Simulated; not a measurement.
# LiH: a two-dimensional strain map, part 2 of 3

Aim: for LiH, strain the cell in the xy plane and along z independently.

DFT PBE, scalar-relativistic, plane waves, PAW.

### Step 15. p = -0.040, q = 0.000

Input file input.yaml:

```yaml
crystal:
  lattice:
    - [0.0, 1.9512, 2.0325]
    - [1.9512, 0.0, 2.0325]
    - [1.9512, 1.9512, 0.0]
  atoms:
    - { symbol: Li, position: [0.0, 0.0, 0.0] }
    - { symbol: H, position: [0.5, 0.5, 0.5] }
basis:
  ecutwfc: 420
kpoints:
  mp_grid: { grid: [10, 10, 10] }
hamiltonian:
  xc: pbe
scf:
  occupations: { method: gaussian, width: 0.05 }
output:
  forces: true
  stress: true
  eigenvalues: true
  write_density: true
  write_potential: true
  elf: true
  volumetric_format: npy
```

The run is started by

```sh
dft run input.yaml --threads 1 --pin off --max-ram 2560MiB --backend cpu --events-out ev --progress --plain --runs-dir out
```

The log of the run:

```text
Warning: RAYON_NUM_THREADS=1 ignored (pool sized by the plan → 1); use --threads N
Engine: dft, x86_64-unknown-linux-gnu
Pseudopotentials: kind: paw
Pseudopotential: Li, paw, valence charge 3, recommended cutoff 420 eV (normal), Li.paw
Pseudopotential: H, paw, valence charge 1, recommended cutoff 420 eV (normal), H.paw
Functional definition: PBE
  parameter kappa = 0.804
  parameter beta = 0.06672455060314922
  exchange = pbe_x(kappa = kappa, mu = beta*pi^2/3)
  correlation = pbe_c(beta = beta)
Crystal: 2 atoms, lattice volume = 15.476 Å³
Basis set: ecut = 420 eV, 315 PW (Γ), exchange–correlation on 40×40×40 points (8 copies of the dense FFT grid, shifted against one another)
Bands: 6, of which v1, the nominal top of the filled ones, is band 2 counted from 1 (1 counted from 0)
Symmetry: 16 space group operations
Space group: I4/mmm (ITA 139), of the structure as read, at distance tolerance 2.5e-5 Å
k-points: 102 of 1000
Non-local potential: Li, projectors of the file, l = 0: 3, l = 1: 2, l = 2: 1
Non-local potential: H, projectors of the file, l = 0: 2, l = 1: 1
PAW form: soft (Blöchl's): semilocal exchange-correlation on the pseudo side does not see the compensation charge
PAW one-centre angular grid: Li, 110 points (default); XC on 64 Gauss nodes
PAW one-centre angular grid: H, 110 points (default); XC on 64 Gauss nodes
Initial density: superposition of atomic densities (neutral atoms: chi_scale 0, normalization atom), corrected by the library's trained network
Initial wavefunctions: pseudopotential atomic-orbital guess
Functional: x = pbe(κ = 0.804, μ = 0.2195149727645171), c = pbe(β = 0.06672455060314922)
SCF iter   1: F=—  HF=-221.384689 eV  |F-HF|=—  |Δ(HF+E_count)|=         —  Δρ=9.56e-4  dr2=6.23e-5  ethr=1.77e-3  ⟨swp⟩=4.7  Hψ=4861  notcnv=0
preconditioner: auto → none  [insulator: Δε(μ)=2.471 eV  Ē_g=14.483 eV  σ=0.050 eV  W_gap=1.00  n_scr=0 (ndim 8)  ℏωp=13.3 eV  f_vac=0.000  D(μ)=0.00/eV (n_scr^D=0)  ε∞_Penn≈1.8]
SCF iter   2: F=—  HF=-221.384739 eV  |F-HF|=—  |Δ(HF+E_count)|=   4.96e-5  Δρ=4.36e-4  dr2=1.23e-5  ethr=1.56e-6  ⟨swp⟩=1.9  Hψ=1518  notcnv=0
SCF iter   3: F=—  HF=-221.384763 eV  |F-HF|=—  |Δ(HF+E_count)|=   2.45e-5  Δρ=5.09e-5  dr2=3.07e-7  ethr=3.08e-7  ⟨swp⟩=2.0  Hψ=715  notcnv=0
iter 4 did not close the SCF: its close was put off for the readings that it lacked (scf_convergence_deferred on its scf_iter line)
SCF iter   4: F=-221.384764 eV  HF=-221.384764 eV  |F-HF|=4.54e-9  |Δ(HF+E_count)|=   4.77e-7  Δρ=8.94e-6  dr2=8.44e-9  ethr=7.68e-9  ⟨swp⟩=2.0  Hψ=714  notcnv=0
iter 5 did not close the SCF: its close was put off for the readings that it lacked (scf_convergence_deferred on its scf_iter line)
SCF iter   5: F=-221.384764 eV  HF=-221.384764 eV  |F-HF|=4.77e-11  |Δ(HF+E_count)|=   2.79e-9  Δρ=5.90e-7  dr2=2.08e-11  ethr=2.11e-10  ⟨swp⟩=1.8  Hψ=703  notcnv=0
SCF iter   6: F=-221.384764 eV  HF=-221.384764 eV  |F-HF|=3.13e-13  |Δ(HF+E_count)|=  5.69e-11  Δρ=7.31e-8  dr2=6.95e-13  ethr=1.00e-12  ⟨swp⟩=3.0  Hψ=1942  notcnv=0
SCF 1 converged in 6 iterations: F = -221.384764 eV  dr2 = 6.95e-13
SCF converged after 6 iterations
Free energy (F): -221.384764 eV
Harris-Foulkes:  -221.384764 eV  (|F-HF|=3.13e-13)
Internal energy: -221.384764 eV  (E = F + TS)
E sigma→0 (E₀):  -221.384764 eV
Fermi energy:    2.301385 eV
--- Per-component energies (eV) ---
  E_band       = -89.415364
  E_kinetic    = 36.339883
  E_local      = -123.207490  (includes V_loc(G=0)·N_el)
  E_nonlocal   = -31.685459
  E_hartree    = 34.405527
  E_xc         = -20.360072
  E_vxc        = -26.291771  (∫ρ·V_xc dr)
  E_paw        = -21.565810  (= ΣΔE_a)
  E_vpaw       = -13.380455  (= ΣTr[D̂ρ^β])
  E_aug_tail   = -0.001127  (compensation charges beyond the density's cutoff)
  E_ewald      = -95.310216
  E_smearing   = -0.000000  (= −TS)
  E_closure    = 0.000000  (closes the sum)
  Σ components = -221.384764   (vs F -221.384764, Δ=0.00e0)
--- Forces (eV/Å), atoms counted from 1 ---
  atom   1  Li     0.00000000     0.00000000     0.00000000
  atom   2  H      0.00000000    -0.00000000    -0.00000000
  max |Σ_I F_I| component: 1.43e-30 eV/Å
--- Stress (GPa, compression-positive) ---
        2.663886      -0.000000       0.000000
       -0.000000       2.663886       0.000000
        0.000000       0.000000      -0.517842
  P = ⅓ Tr σ = 1.6033 GPa (16.033 kbar)
--- Band table (eV; the first three rows and the last of 102) ---
  k-point 0: bands = ["-43.2803", "-4.6379", "17.5162", "19.1392", "19.1392", "19.4873"]
  k-point 1: bands = ["-43.2751", "-4.4589", "15.9430", "18.2502", "18.8182", "18.8969"]
  k-point 2: bands = ["-43.2616", "-3.9348", "12.5743", "16.9086", "18.1527", "18.3050"]
  k-point 101: bands = ["-43.2153", "0.7346", "3.5434", "12.4172", "12.4172", "15.6231"]
```

It took 1.2 s on 1 thread of Intel Xeon Platinum 8259CL at 2.50GHz (Skylake/Cascade Lake), shared host; peak memory 0.33 GiB.

The maps below are laid out on this run's own conventional cell (a, b, c = 2.759, 2.759, 4.065 Å).

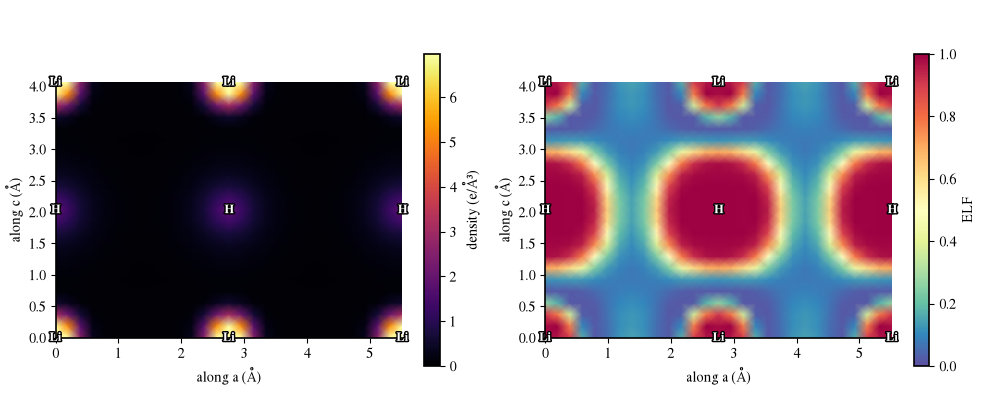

Density (left) and ELF (right) in a lattice plane of the grid's cell (edges 2.76 and 4.07 Å, at 0.000 of the third edge), which holds Li and H. Only atoms in the plane are labelled; the density scale stops at 6.97 e/Å³. Both are smooth fields of the valence electrons: close to the nuclei they are not physical.

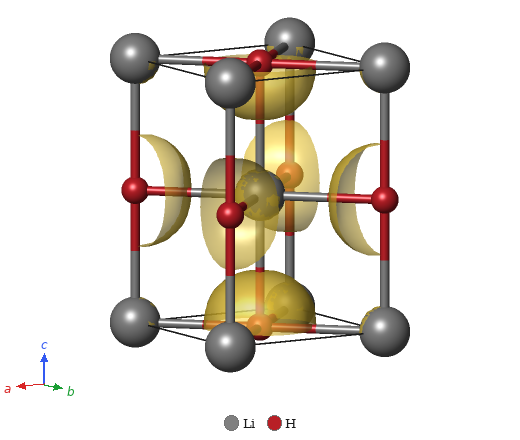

Surface of ELF = 0.85, drawn in one cell.

The highest ELF values outside the cores: 1.00 at H.

### Step 16. Point p = -0.040, q = 0.080

Changes to input.yaml since step 15:

```diff
@@ -2,4 +2,4 @@
   lattice:
-    - [0.0, 1.9512, 2.0325]
-    - [1.9512, 0.0, 2.0325]
+    - [0.0, 1.9512, 2.1951]
+    - [1.9512, 0.0, 2.1951]
     - [1.9512, 1.9512, 0.0]
```

The run is started by

```sh
dft run input.yaml --threads 1 --pin off --max-ram 2560MiB --backend cpu --events-out ev --progress --plain --runs-dir out
```

The log of the run:

```text
[... 33 lines left out ...]
SCF 1 converged in 6 iterations: F = -221.361706 eV  dr2 = 7.15e-12
SCF converged after 6 iterations
Free energy (F): -221.361706 eV
Harris-Foulkes:  -221.361706 eV  (|F-HF|=3.55e-12)
Internal energy: -221.361706 eV  (E = F + TS)
E sigma→0 (E₀):  -221.361706 eV
Fermi energy:    1.740730 eV
--- Per-component energies (eV) ---
  E_band       = -90.863466
  E_kinetic    = 35.836918
  E_local      = -126.674207  (includes V_loc(G=0)·N_el)
  E_nonlocal   = -31.744211
  E_hartree    = 35.544967
  E_xc         = -20.148052
  E_vxc        = -26.005605  (∫ρ·V_xc dr)
  E_paw        = -21.544358  (= ΣΔE_a)
  E_vpaw       = -13.365146  (= ΣTr[D̂ρ^β])
  E_aug_tail   = -0.001142  (compensation charges beyond the density's cutoff)
  E_ewald      = -92.631621
  E_smearing   = -0.000000  (= −TS)
  E_closure    = 0.000000  (closes the sum)
  Σ components = -221.361706   (vs F -221.361706, Δ=0.00e0)
--- Forces (eV/Å), atoms counted from 1 ---
  atom   1  Li     0.00000000     0.00000000    -0.00000000
  atom   2  H      0.00000000    -0.00000000    -0.00000000
  max |Σ_I F_I| component: 1.73e-30 eV/Å
--- Stress (GPa, compression-positive) ---
        1.630514      -0.000000       0.000000
       -0.000000       1.630514       0.000000
        0.000000       0.000000      -4.845819
  P = ⅓ Tr σ = -0.5283 GPa (-5.283 kbar)
--- Band table (eV; the first three rows and the last of 102) ---
  k-point 0: bands = ["-43.7503", "-4.7440", "15.8077", "17.8496", "17.8496", "18.6548"]
  k-point 1: bands = ["-43.7463", "-4.5699", "14.5307", "16.9049", "17.6786", "17.9157"]
  k-point 2: bands = ["-43.7360", "-4.0607", "11.5988", "15.2960", "17.1472", "17.4258"]
  k-point 101: bands = ["-43.7095", "-0.0873", "2.6387", "12.4509", "12.4509", "15.5552"]
```

Wall time 1.2 s (1 thread of Intel Xeon Platinum 8259CL at 2.50GHz (Skylake/Cascade Lake), shared host); peak memory 0.33 GiB.

Axes a, b and c in the maps are those of this run's conventional cell (a, b, c = 2.759, 2.759, 4.390 Å).

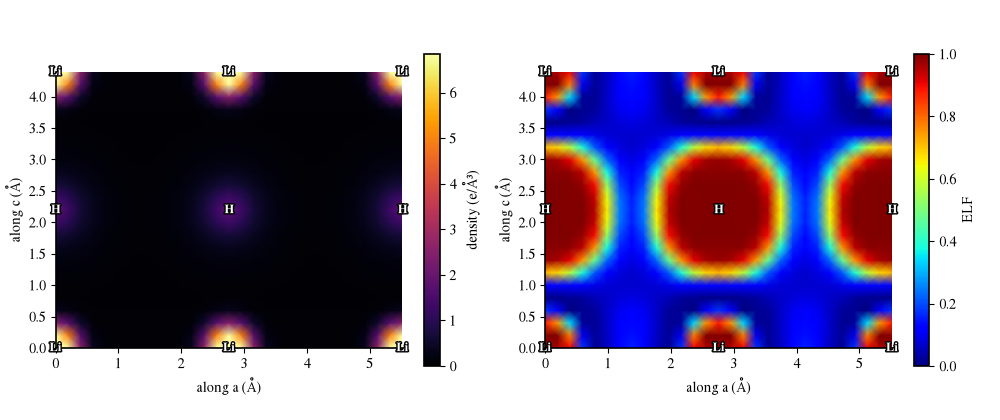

Density (left) and ELF (right) in a lattice plane of the grid's cell (edges 2.76 and 4.39 Å, at 0.000 of the third edge), which holds Li and H. Only atoms in the plane are labelled; the density scale stops at 6.84 e/Å³. Both are smooth fields of the valence electrons: close to the nuclei they are not physical.

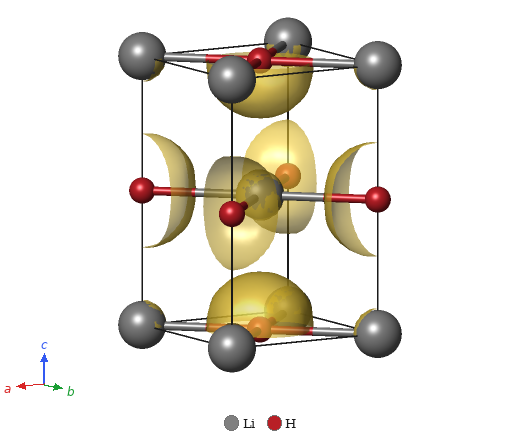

Surface of ELF = 0.85, drawn in one cell.

The highest ELF values outside the cores: 1.00 at H.

### Step 17. Point p = 0.000, q = -0.040

Changes to input.yaml since step 16:

```diff
@@ -2,5 +2,5 @@
   lattice:
-    - [0.0, 1.9512, 2.1951]
-    - [1.9512, 0.0, 2.1951]
-    - [1.9512, 1.9512, 0.0]
+    - [0.0, 2.0325, 1.9512]
+    - [2.0325, 0.0, 1.9512]
+    - [2.0325, 2.0325, 0.0]
   atoms:
```

The run is started by

```sh
dft run input.yaml --threads 1 --pin off --max-ram 2560MiB --backend cpu --events-out ev --progress --plain --runs-dir out
```

The log of the run:

```text
[... 33 lines left out ...]
SCF 1 converged in 6 iterations: F = -221.387750 eV  dr2 = 9.06e-13
SCF converged after 6 iterations
Free energy (F): -221.387750 eV
Harris-Foulkes:  -221.387750 eV  (|F-HF|=1.99e-13)
Internal energy: -221.387750 eV  (E = F + TS)
E sigma→0 (E₀):  -221.387750 eV
Fermi energy:    2.234361 eV
--- Per-component energies (eV) ---
  E_band       = -90.202501
  E_kinetic    = 35.999200
  E_local      = -124.725116  (includes V_loc(G=0)·N_el)
  E_nonlocal   = -31.728682
  E_hartree    = 34.869147
  E_xc         = -20.227502
  E_vxc        = -26.113790  (∫ρ·V_xc dr)
  E_paw        = -21.551009  (= ΣΔE_a)
  E_vpaw       = -13.371304  (= ΣTr[D̂ρ^β])
  E_aug_tail   = -0.001100  (compensation charges beyond the density's cutoff)
  E_ewald      = -94.022688
  E_smearing   = -0.000000  (= −TS)
  E_closure    = 0.000000  (closes the sum)
  Σ components = -221.387750   (vs F -221.387750, Δ=0.00e0)
--- Forces (eV/Å), atoms counted from 1 ---
  atom   1  Li    -0.00000000     0.00000000     0.00000000
  atom   2  H      0.00000000     0.00000000    -0.00000000
  max |Σ_I F_I| component: 7.89e-31 eV/Å
--- Stress (GPa, compression-positive) ---
       -0.957468       0.000000       0.000000
        0.000000      -0.957468       0.000000
        0.000000       0.000000       1.982051
  P = ⅓ Tr σ = 0.0224 GPa (0.224 kbar)
--- Band table (eV; the first three rows and the last of 102) ---
  k-point 0: bands = ["-43.5381", "-4.7044", "16.7665", "18.3725", "18.7335", "18.7335"]
  k-point 1: bands = ["-43.5337", "-4.5276", "15.3071", "17.5956", "18.2001", "18.2598"]
  k-point 2: bands = ["-43.5221", "-4.0101", "12.0780", "16.2817", "17.4998", "17.7357"]
  k-point 101: bands = ["-43.4738", "0.9330", "4.0964", "11.1091", "11.1091", "14.2868"]
```

Wall time 1.3 s (1 thread of Intel Xeon Platinum 8259CL at 2.50GHz (Skylake/Cascade Lake), shared host); peak memory 0.3 GiB.

The maps below are laid out on this run's own conventional cell (a, b, c = 2.874, 2.874, 3.902 Å).

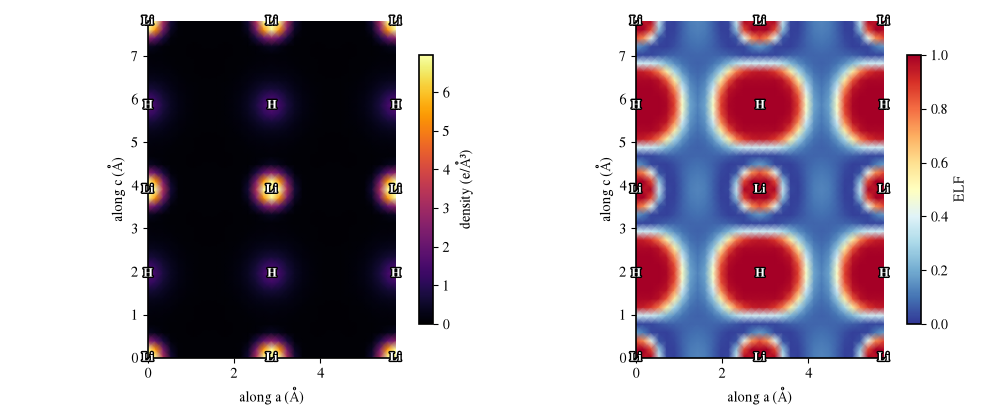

Density (left) and ELF (right) in a lattice plane of the grid's cell (edges 2.87 and 3.90 Å, at 0.000 of the third edge), which holds Li and H. Only atoms in the plane are labelled; the density scale stops at 6.96 e/Å³. Both are smooth fields of the valence electrons: close to the nuclei they are not physical.

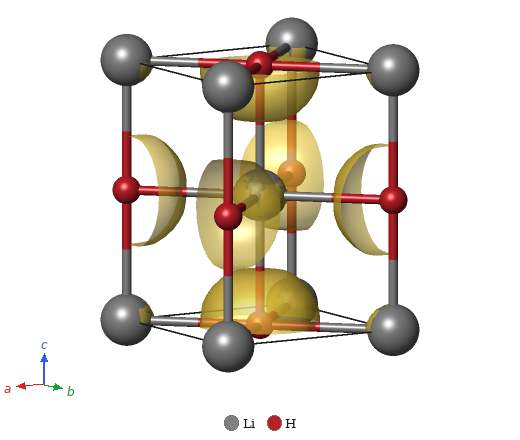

Surface of ELF = 0.85, drawn in one cell.

Maxima of ELF outside the ion cores: 1.00 at H.

### Step 18. At p = 0.000, q = 0.040

Changes to input.yaml since step 17:

```diff
@@ -2,4 +2,4 @@
   lattice:
-    - [0.0, 2.0325, 1.9512]
-    - [2.0325, 0.0, 1.9512]
+    - [0.0, 2.0325, 2.1138]
+    - [2.0325, 0.0, 2.1138]
     - [2.0325, 2.0325, 0.0]
@@ -20,5 +20 @@
   eigenvalues: true
-  write_density: true
-  write_potential: true
-  elf: true
-  volumetric_format: npy
```

The run is started by

```sh
dft run input.yaml --threads 1 --pin off --max-ram 2560MiB --backend cpu --events-out ev --progress --plain --runs-dir out
```

The log of the run (excerpt; [...] marks lines left out):

```text
[...]
SCF converged after 6 iterations
Free energy (F): -221.377054 eV
[...]
E sigma→0 (E₀):  -221.377054 eV
Fermi energy:    1.730879 eV
[...]
--- Forces (eV/Å), atoms counted from 1 ---
  atom   1  Li    -0.00000000    -0.00000000     0.00000000
  atom   2  H      0.00000000     0.00000000     0.00000000
[...]
--- Stress (GPa, compression-positive) ---
       -1.886130       0.000000       0.000000
        0.000000      -1.886130       0.000000
        0.000000       0.000000      -3.809622
  P = ⅓ Tr σ = -2.5273 GPa (-25.273 kbar)
--- Band table (eV; the first three rows and the last of 102) ---
  k-point 0: bands = ["-44.0343", "-4.8141", "15.3600", "17.2993", "17.2993", "17.6105"]
[...]
```

Run time: 0.99 s. Hardware: 1 thread of Intel Xeon Platinum 8259CL at 2.50GHz (Skylake/Cascade Lake), shared host; peak memory 0.32 GiB.

### Step 19. Point p = 0.040, q = -0.080

Changes to input.yaml since step 18:

```diff
@@ -2,5 +2,5 @@
   lattice:
-    - [0.0, 2.0325, 2.1138]
-    - [2.0325, 0.0, 2.1138]
-    - [2.0325, 2.0325, 0.0]
+    - [0.0, 2.1138, 1.8699]
+    - [2.1138, 0.0, 1.8699]
+    - [2.1138, 2.1138, 0.0]
   atoms:
```

The run is started by

```sh
dft run input.yaml --threads 1 --pin off --max-ram 2560MiB --backend cpu --events-out ev --progress --plain --runs-dir out
```

The log of the run (excerpt; [...] marks lines left out):

```text
Warning: RAYON_NUM_THREADS=1 ignored (pool sized by the plan → 1); use --threads N
[...]
[... 4 set-up lines as earlier in the session ...]
[...]
Crystal: 2 atoms, lattice volume = 16.710 Å³
[...]
Fermi energy:    2.075063 eV
[...]
--- Forces (eV/Å), atoms counted from 1 ---
  atom   1  Li    -0.00000000    -0.00000000     0.00000000
  atom   2  H      0.00000000     0.00000000    -0.00000000
[...]
--- Stress (GPa, compression-positive) ---
       -3.187969       0.000000       0.000000
        0.000000      -3.187969       0.000000
        0.000000       0.000000       5.170500
  P = ⅓ Tr σ = -0.4018 GPa (-4.018 kbar)
--- Band table (eV; the first three rows and the last of 102) ---
  k-point 0: bands = ["-43.7468", "-4.7409", "15.8719", "17.4538", "18.5291", "18.5291"]
[...]
```

Wall time 0.95 s (1 thread of Intel Xeon Platinum 8259CL at 2.50GHz (Skylake/Cascade Lake), shared host); peak memory 0.32 GiB.

### Step 20. Point p = 0.040, q = 0.000

Changes to input.yaml since step 19:

```diff
@@ -2,4 +2,4 @@
   lattice:
-    - [0.0, 2.1138, 1.8699]
-    - [2.1138, 0.0, 1.8699]
+    - [0.0, 2.1138, 2.0325]
+    - [2.1138, 0.0, 2.0325]
     - [2.1138, 2.1138, 0.0]
```

The run is started by

```sh
dft run input.yaml --threads 1 --pin off --max-ram 2560MiB --backend cpu --events-out ev --progress --plain --runs-dir out
```

The log of the run (excerpt; [...] marks lines left out):

```text
[...]
SCF converged after 6 iterations
Free energy (F): -221.363633 eV
[...]
E sigma→0 (E₀):  -221.363633 eV
Fermi energy:    1.677664 eV
[...]
--- Forces (eV/Å), atoms counted from 1 ---
  atom   1  Li    -0.00000000     0.00000000     0.00000000
  atom   2  H      0.00000000     0.00000000    -0.00000000
[...]
--- Stress (GPa, compression-positive) ---
       -4.115400       0.000000       0.000000
        0.000000      -4.115400       0.000000
        0.000000       0.000000      -2.360674
  P = ⅓ Tr σ = -3.5305 GPa (-35.305 kbar)
--- Band table (eV; the first three rows and the last of 102) ---
  k-point 0: bands = ["-44.2727", "-4.8584", "14.7068", "16.6218", "16.9448", "16.9448"]
[...]
```

Wall time 0.99 s (1 thread of Intel Xeon Platinum 8259CL at 2.50GHz (Skylake/Cascade Lake), shared host); peak memory 0.33 GiB.

### Step 21. Point p = 0.040, q = 0.080

Changes to input.yaml since step 20:

```diff
@@ -2,4 +2,4 @@
   lattice:
-    - [0.0, 2.1138, 2.0325]
-    - [2.1138, 0.0, 2.0325]
+    - [0.0, 2.1138, 2.1951]
+    - [2.1138, 0.0, 2.1951]
     - [2.1138, 2.1138, 0.0]
```

The run is started by

```sh
dft run input.yaml --threads 1 --pin off --max-ram 2560MiB --backend cpu --events-out ev --progress --plain --runs-dir out
```

The log of the run (excerpt; [...] marks lines left out):

```text
[...]
SCF converged after 6 iterations
Free energy (F): -221.324239 eV
[...]
E sigma→0 (E₀):  -221.324239 eV
Fermi energy:    1.240944 eV
[...]
--- Forces (eV/Å), atoms counted from 1 ---
  atom   1  Li    -0.00000000    -0.00000000     0.00000000
  atom   2  H      0.00000000     0.00000000     0.00000000
[...]
--- Stress (GPa, compression-positive) ---
       -4.766334       0.000000       0.000000
        0.000000      -4.766334       0.000000
        0.000000      -0.000000      -5.824272
  P = ⅓ Tr σ = -5.1190 GPa (-51.190 kbar)
--- Band table (eV; the first three rows and the last of 102) ---
  k-point 0: bands = ["-44.7317", "-4.9296", "13.4789", "15.6753", "15.6753", "15.9536"]
[...]
```

Run time: 1.1 s. Hardware: 1 thread of Intel Xeon Platinum 8259CL at 2.50GHz (Skylake/Cascade Lake), shared host; peak memory 0.32 GiB.

### Step 22. Point p = 0.080, q = -0.040

Changes to input.yaml since step 21:

```diff
@@ -2,5 +2,5 @@
   lattice:
-    - [0.0, 2.1138, 2.1951]
-    - [2.1138, 0.0, 2.1951]
-    - [2.1138, 2.1138, 0.0]
+    - [0.0, 2.1951, 1.9512]
+    - [2.1951, 0.0, 1.9512]
+    - [2.1951, 2.1951, 0.0]
   atoms:
```

The run is started by

```sh
dft run input.yaml --threads 1 --pin off --max-ram 2560MiB --backend cpu --events-out ev --progress --plain --runs-dir out
```

The log of the run (excerpt; [...] marks lines left out):

```text
[...]
SCF converged after 6 iterations
Free energy (F): -221.328458 eV
[...]
E sigma→0 (E₀):  -221.328458 eV
Fermi energy:    1.544553 eV
[...]
--- Forces (eV/Å), atoms counted from 1 ---
  atom   1  Li     0.00000000     0.00000000    -0.00000000
  atom   2  H     -0.00000000    -0.00000000    -0.00000000
[...]
--- Stress (GPa, compression-positive) ---
       -5.352785      -0.000000       0.000000
       -0.000000      -5.352785       0.000000
        0.000000       0.000000      -0.400613
  P = ⅓ Tr σ = -3.7021 GPa (-37.021 kbar)
--- Band table (eV; the first three rows and the last of 102) ---
  k-point 0: bands = ["-44.4636", "-4.8815", "13.9526", "15.7961", "16.7601", "16.7601"]
[...]
```

Run time: 1.4 s. Hardware: 1 thread of Intel Xeon Platinum 8259CL at 2.50GHz (Skylake/Cascade Lake), shared host; peak memory 0.32 GiB.

### Step 23. p = 0.080, q = 0.040

Changes to input.yaml since step 22:

```diff
@@ -2,4 +2,4 @@
   lattice:
-    - [0.0, 2.1951, 1.9512]
-    - [2.1951, 0.0, 1.9512]
+    - [0.0, 2.1951, 2.1138]
+    - [2.1951, 0.0, 2.1138]
     - [2.1951, 2.1951, 0.0]
```

The run is started by

```sh
dft run input.yaml --threads 1 --pin off --max-ram 2560MiB --backend cpu --events-out ev --progress --plain --runs-dir out
```

The log of the run (excerpt; [...] marks lines left out):

```text
[...]
SCF converged after 6 iterations
Free energy (F): -221.298550 eV
[...]
E sigma→0 (E₀):  -221.298550 eV
Fermi energy:    1.198782 eV
[...]
--- Forces (eV/Å), atoms counted from 1 ---
  atom   1  Li    -0.00000000     0.00000000     0.00000000
  atom   2  H      0.00000000    -0.00000000     0.00000000
[...]
--- Stress (GPa, compression-positive) ---
       -6.041744       0.000000       0.000000
        0.000000      -6.041744       0.000000
        0.000000      -0.000000      -5.101099
  P = ⅓ Tr σ = -5.7282 GPa (-57.282 kbar)
--- Band table (eV; the first three rows and the last of 102) ---
  k-point 0: bands = ["-44.9523", "-4.9574", "12.9066", "15.0740", "15.3633", "15.3633"]
[...]
```

Wall time 1 s (1 thread of Intel Xeon Platinum 8259CL at 2.50GHz (Skylake/Cascade Lake), shared host); peak memory 0.33 GiB.

(Part 2 of 3 ends here.)
